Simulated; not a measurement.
# Pb on the Al site in AlP: how the atoms around it move

Pb on the Al site in AlP, a crystal with space group F4̄3m: charge state −1, in a supercell of 54 atoms. The atoms were relaxed with r²SCAN.

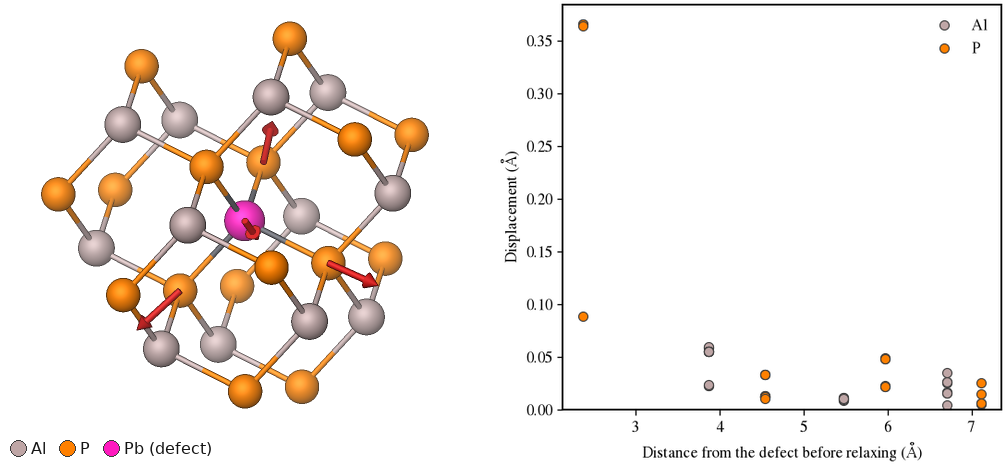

Left: the surroundings of the defect before relaxing, with arrows 4 times as long as the displacements. Right: how far each other atom moves.

The nearest neighbours of the Pb atom are four P. Their distance from it grows from 2.37 to 2.67 Å on average. Pb itself leaves the site's centre by 0.21 Å. The largest displacement of another atom is 0.37 Å; beyond 5.8 Å, half the shortest distance between a defect and its periodic image, no atom moves by more than 0.05 Å.

Measured cost: 6.3 min on 4 threads of Arm Neoverse V1, shared host (relaxation of atoms, r2SCAN, Al26P27Pb, 54 atoms, charge -1, k-mesh 2×2×2, cutoff 500 eV).
